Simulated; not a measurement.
# Which axis? Three views of MnNiSi

MnNiSi, orthorhombic, space group Pnma (No. 62), with a = 5.740 Å, b = 3.520 Å and c = 6.815 Å. This is the relaxed structure, by PBEsol.

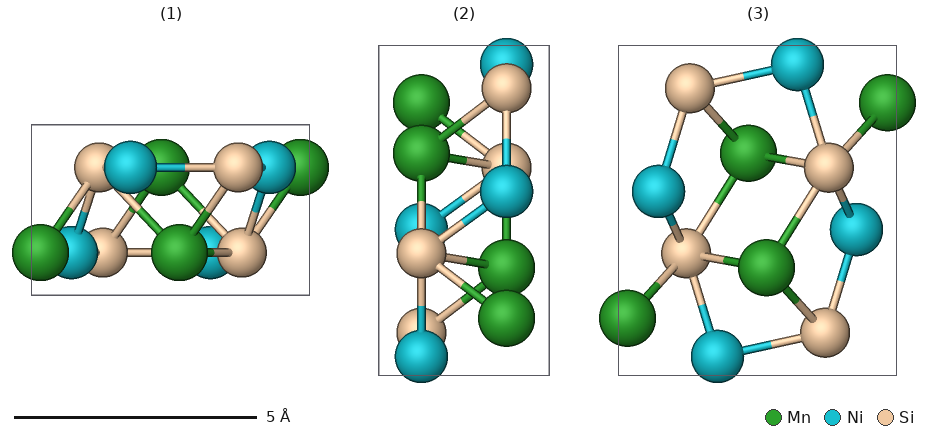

## Exercises

1. Panel (1) looks down which axis?
2. Panel (2) looks down which axis?
3. Panel (3) looks down which axis?

## Answers

1. Down c: its outline is spanned by a and b (5.74 by 3.52 Å), which the scale bar confirms.
2. Down a: its outline is spanned by b and c (3.52 by 6.82 Å), which the scale bar confirms.
3. Down b: its outline is spanned by a and c (5.74 by 6.82 Å), which the scale bar confirms.

The run says nothing on whether this crystal structure is the stable one.

Cost of the run (cell relaxation, PBEsol, spin-polarised, MnSiNi, 12 atoms, k-mesh 6×8×4, cutoff 420 eV): 2.4 min of wall time on 8 threads of Arm Neoverse V1, shared host.
